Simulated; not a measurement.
# Single-point calculation of CsGeI$_{3}$

- system: CsGeI$_{3}$ (R3m, 5 atoms in the cell)
- method: DFT PBE, scalar-relativistic, plane waves, PAW, no spin polarisation

The structure derives from an entry of the Crystallography Open Database. Figures and captions count atoms from 1; the log counts them from 0 in places.

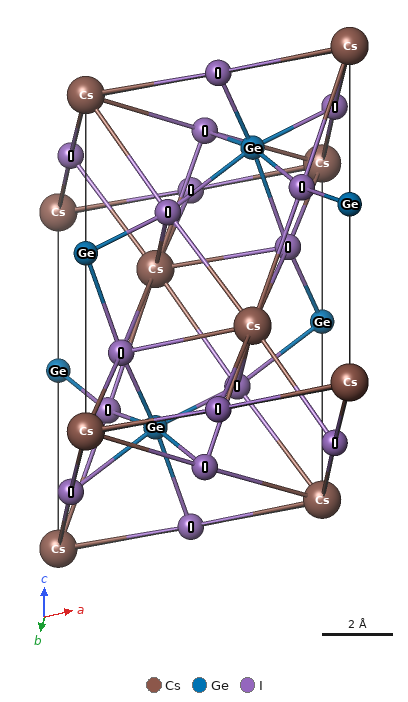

The structure as given in the input (ball-and-stick view of the cell 3 times as large as that of the calculation, set on its symmetry axes, seen at an oblique angle). An atom can appear more than once, as a periodic image. Near neighbours in the periodic cell (some may lie outside the picture): Cs has 12 I at 4.18 to 4.31 Å; Ge has 6 I at 2.75 to 3.26 Å; I has 4 Cs at 4.18 to 4.31 Å and 2 Ge at 2.75 to 3.26 Å.

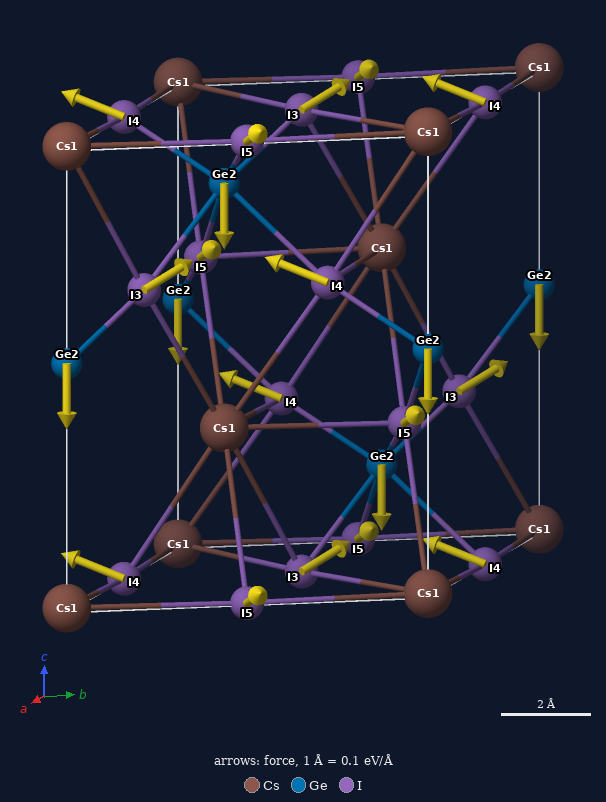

Forces on the atoms as yellow arrows (ball-and-stick view of the cell 3 times as large as that of the calculation, set on its symmetry axes, seen slightly off an axis; atoms are numbered from 1 in the order of the input). The largest act on all 3 I atoms (0.16 eV/Å); Ge2 (0.15 eV/Å). The geometry is not a stationary point of this energy.

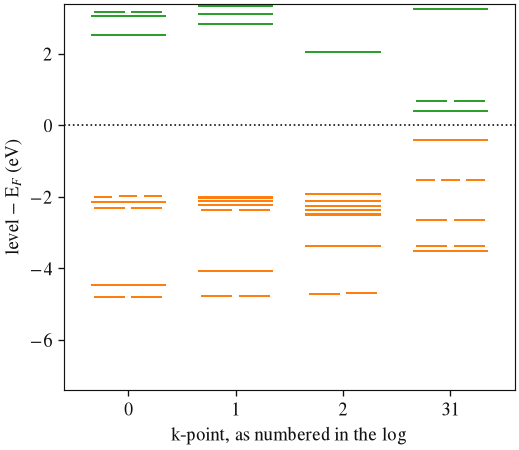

Kohn–Sham levels near the Fermi level (dotted) at the few k-points that the log prints; levels within 0.02 eV of each other stand side by side. Among these points the highest filled and lowest empty levels are 0.80 eV apart, which is the gap on the mesh.

The input that produced these results follows, with the program's output.

Input file:
```yaml
crystal:
  lattice:
    - [4.1791, 2.41280451, 3.5366]
    - [-4.1791, 2.41280451, 3.5366]
    - [0.0, -4.8256090199, 3.5366]
  atoms:
    - { symbol: Cs, position: [0.01, 0.01, 0.01] }
    - { symbol: Ge, position: [0.53943, 0.53943, 0.53943] }
    - { symbol: I, position: [0.50693, 0.99874, 0.50693] }
    - { symbol: I, position: [0.50693, 0.50693, 0.99874] }
    - { symbol: I, position: [0.99874, 0.50693, 0.50693] }
basis:
  ecutwfc: 420
  fft_grid_basis: typed
kpoints:
  mp_grid: { grid: [6, 6, 6] }
hamiltonian:
  xc: pbe
  pseudopotentials: { kind: paw }
scf:
  occupations: { method: gaussian, width: 0.05 }
  n_extra_bands: 6
output:
  forces: true
  stress: false
  eigenvalues: true
  bader: false
  write_density: false
  volumetric_format: npy
  band_densities:
    - { e_range: [-1.0, -0.39] }
    - { e_range: [0.39, 1.0] }
    - { e_range: [-4.82, -3.33] }
    - { e_range: [-3.33, -1.87] }
    - { e_range: [-4.83, -0.37] }
    - { e_range: [-9.24, -7.41] }
    - { e_range: [-13.57, -12.51] }
  dos:
    e_range: [-30, 8]
    de: 0.02
    method: { smearing: { sigma: 0.03, scheme: gaussian } }
    projected: { site_lists: { Cs: [Cs], Ge: [Ge], I: [I] } }
checkpoint:
  read: start.run
  write: ck
  compress: false
  write_wavefunctions: false
  write_every: 100000
```

Launch command:
```bash
dft run input.yaml --threads 2 --pin off --max-ram 4096MiB --backend cpu --events-out ev --progress --plain --runs-dir out
```

Log:
```
scf.n_extra_bands = 6 over 37 filled bands (N_el = 74.0): the run solves 43 bands
Engine: dft, aarch64-unknown-linux-gnu
Pseudopotentials: kind: paw
Pseudopotential: Cs, paw, valence charge 9, recommended cutoff 420 eV (normal), Cs.paw
Pseudopotential: Ge, paw, valence charge 14, recommended cutoff 420 eV (normal), Ge.paw
Pseudopotential: I, paw, valence charge 17, recommended cutoff 420 eV (normal), I.paw
Functional definition: PBE
  parameter kappa = 0.804
  parameter beta = 0.06672455060314922
  exchange = pbe_x(kappa = kappa, mu = beta*pi^2/3)
  correlation = pbe_c(beta = beta)
Crystal: 5 atoms, lattice volume = 213.965 Å³
Basis set: ecut = 420 eV, 4139 PW (Γ), exchange–correlation on 80×80×80 points (8 copies of the dense FFT grid, shifted against one another)
Bands: 43, of which v1, the nominal top of the filled ones, is band 37 counted from 1 (36 counted from 0)
Symmetry: 6 space group operations
Space group: R3m (ITA 160), of the structure as read, at distance tolerance 6.0e-5 Å
k-points: 32 of 216 (time reversal used)
Non-local potential: Cs, projectors of the file, l = 0: 3, l = 1: 2, l = 2: 2, l = 3: 2
Non-local potential: Ge, projectors of the file, l = 0: 2, l = 1: 2, l = 2: 3, l = 3: 1
Non-local potential: I, projectors of the file, l = 0: 2, l = 1: 2, l = 2: 2, l = 3: 2
PAW form: soft (Blöchl's): semilocal exchange-correlation on the pseudo side does not see the compensation charge
PAW one-centre angular grid: Cs, 194 points (default); XC on 64 Gauss nodes
PAW one-centre angular grid: Ge, 590 points (default); XC on 64 Gauss nodes
PAW one-centre angular grid: I, 590 points (default); XC on 64 Gauss nodes
Initial density: read from a saved state, or passed on in memory by an earlier SCF of this step, an earlier step, the calling program or the single point that the run made first
Stability of the state it starts from, as read at its close in the unpolarized treatment: not read negative (Ritz values of 1 − χ₀K, real part plus size of imaginary part, from 1.0 to 1.5, by its mixing steps under the symmetry group of the SCF that read it)
Initial wavefunctions: pseudopotential atomic-orbital guess
Functional: x = pbe(κ = 0.804, μ = 0.2195149727645171), c = pbe(β = 0.06672455060314922)
iter 1 solved again at ethr=7.53e-7 eV; its pass at ethr=3.10e-3 eV (dr2=5.57e-4 eV) is discarded
SCF iter   1: F=—  HF=-32508.688678 eV  |F-HF|=—  |Δ(HF+E_count)|=         —  Δρ=2.20e-6  dr2=1.62e-8  ethr=7.53e-7  ⟨swp⟩=3.1  Hψ=9854  notcnv=0
eigensolver tolerance schedule: the retry pair's looser diagonalisation over-reported the residual by 34462.39 of it (diagonalisation noise at an unbounded share of the residual, at the tolerance the schedule requests for it); recorded, not acted on — ethr = c·dr2/N_el stays at c = 1.0e-1
preconditioner: auto → Resta (q_TF=auto, 2.286 Å⁻¹)  ε∞=3.3  [insulator: Δε(μ)=0.800 eV  Ē_g=9.498 eV  σ=0.050 eV  W_gap=1.00  n_scr=32 (ndim 8)  ℏωp=14.4 eV  f_vac=0.094  D(μ)=0.00/eV (n_scr^D=0)  ε∞_Penn≈3.3]
SCF iter   2: F=—  HF=-32508.688678 eV  |F-HF|=—  |Δ(HF+E_count)|=   1.70e-7  Δρ=1.23e-6  dr2=5.83e-9  ethr=2.19e-11  ⟨swp⟩=10.5  Hψ=6887  notcnv=0
SCF iter   3: F=-32508.688678 eV  HF=-32508.688678 eV  |F-HF|=5.53e-9  |Δ(HF+E_count)|=   8.13e-9  Δρ=7.18e-7  dr2=2.21e-9  ethr=7.87e-12  ⟨swp⟩=2.0  Hψ=4191  notcnv=0
SCF 1 converged in 3 iterations: F = -32508.688678 eV  dr2 = 2.21e-9
  greatest PAW one-centre occupation: 0.999 electrons in one spin orbital (limit 2), on the I atom at site 3 (counted from 0), in its partial waves of l = 2
NSCF: frozen V_eff on 2 k-points
SCF converged after 3 iterations
Free energy (F): -32508.688678 eV
Harris-Foulkes:  -32508.688678 eV  (|F-HF|=5.53e-9)
Internal energy: -32508.688678 eV  (E = F + TS)
E sigma→0 (E₀):  -32508.688678 eV
Fermi energy:    5.676070 eV
--- Per-component energies (eV) ---
  E_band       = -1426.967073
  E_kinetic    = 817.624850
  E_local      = -10119.006414  (includes V_loc(G=0)·N_el)
  E_nonlocal   = 171.208722
  E_hartree    = 4925.927697
  E_xc         = -633.738932
  E_vxc        = -576.027023  (∫ρ·V_xc dr)
  E_paw        = -21529.541915  (= ΣΔE_a)
  E_vpaw       = -1572.623021  (= ΣTr[D̂ρ^β])
  E_aug_tail   = 0.000305  (compensation charges beyond the density's cutoff)
  E_ewald      = -6141.162990
  E_smearing   = -0.000000  (= −TS)
  E_closure    = -0.000000  (closes the sum)
  Σ components = -32508.688678   (vs F -32508.688678, Δ=0.00e0)
--- Forces (eV/Å), atoms counted from 1 ---
  atom   1  Cs     0.00000000     0.00000000     0.00076966
  atom   2  Ge     0.00000000    -0.00000000    -0.15178526
  atom   3  I     -0.12985597     0.07497238     0.05033956
  atom   4  I     -0.00000000    -0.14994476     0.05033956
  atom   5  I      0.12985597     0.07497238     0.05033956
  max |Σ_I F_I| component: 3.08e-6 eV/Å
--- Band table (eV; the first three rows and the last of 32) ---
  k-point 0: bands = ["-39.5249", "-39.5244", "-39.5244", "-39.4801", "-39.4797", "-39.4797", "-39.4789", "-39.4789", "-39.4786", "-39.3558", "-39.3557", "-39.3557", "-39.3550", "-39.3550", "-39.3546", "-19.6200", "-19.6200", "-19.6062", "-19.6062", "-19.5996", "-16.3008", "-7.8610", "-6.8707", "-6.8707", "-3.1258", "-3.1258", "-3.1234", "-1.7682", "0.8853", "0.8853", "1.2118", "3.3667", "3.3667", "3.5174", "3.6744", "3.6886", "3.6886", "8.1991", "8.7213", "8.8474", "8.8474", "9.1122", "9.1122"]
  k-point 1: bands = ["-39.5249", "-39.5244", "-39.5244", "-39.4800", "-39.4797", "-39.4796", "-39.4790", "-39.4789", "-39.4786", "-39.3558", "-39.3557", "-39.3557", "-39.3550", "-39.3550", "-39.3546", "-19.6200", "-19.6200", "-19.6062", "-19.6062", "-19.5996", "-16.3006", "-7.8192", "-6.9226", "-6.8695", "-3.1224", "-3.1216", "-3.1147", "-1.9337", "0.9019", "0.9138", "1.6107", "3.3001", "3.3170", "3.4527", "3.5533", "3.6398", "3.6712", "8.5161", "8.7878", "9.0072", "9.1090", "9.1538", "9.4001"]
  k-point 2: bands = ["-39.5248", "-39.5245", "-39.5244", "-39.4799", "-39.4796", "-39.4795", "-39.4791", "-39.4790", "-39.4787", "-39.3558", "-39.3557", "-39.3557", "-39.3550", "-39.3549", "-39.3547", "-19.6200", "-19.6199", "-19.6062", "-19.6062", "-19.5996", "-16.3002", "-7.7168", "-7.0452", "-6.8671", "-3.1156", "-3.1144", "-3.1014", "-2.1893", "0.9656", "0.9754", "2.3012", "3.1610", "3.1975", "3.3172", "3.4265", "3.5685", "3.7493", "7.7250", "9.1817", "9.3193", "9.5511", "9.7443", "9.9722"]
  k-point 31: bands = ["-39.5247", "-39.5245", "-39.5245", "-39.4797", "-39.4795", "-39.4795", "-39.4792", "-39.4792", "-39.4788", "-39.3559", "-39.3557", "-39.3557", "-39.3549", "-39.3549", "-39.3549", "-19.6199", "-19.6199", "-19.6062", "-19.6062", "-19.5997", "-16.2985", "-7.2983", "-7.0958", "-7.0958", "-3.5337", "-3.1597", "-3.1597", "-3.1588", "2.1706", "2.2991", "2.2991", "3.0395", "3.0395", "4.1439", "4.1495", "4.1495", "5.2760", "6.0761", "6.3612", "6.3612", "8.9135", "9.8729", "9.9145"]
--- Band densities, each state counted as filled ---
  window                                       electrons  max residual (eV)  cut levels
  e_range: [-1, -0.39]                          0.148148             1.8e-6           0
  e_range: [0.39, 1]                            0.555556             1.3e-4           0
  e_range: [-4.82, -3.33]                       5.000000             1.8e-6           0
  e_range: [-3.33, -1.87]                       9.972222             2.2e-6           0
  e_range: [-4.83, -0.37]                      18.000000             2.2e-6           0
  e_range: [-9.24, -7.41]                       8.000000             1.3e-6           0
  e_range: [-13.57, -12.51]                     6.000000             1.4e-6           0
```

Summary:

| quantity | value |
| --- | --- |
| outcome | converged |
| space group (tolerance 0.01 Å) | R3m (160) |
| electrons treated | 74 |
| free energy | −32508.6887 eV |
| Fermi energy | 5.676 eV |
| gap on the k-point mesh | 0.80 eV |
| largest force (length of the vector) | 0.158 eV/Å |
| hardware | 2 threads of Arm Neoverse N1, 98 GiB of memory available, shared host |
| wall time | 29 s (CPU time 56 s) |
| peak memory | 0.55 GiB |
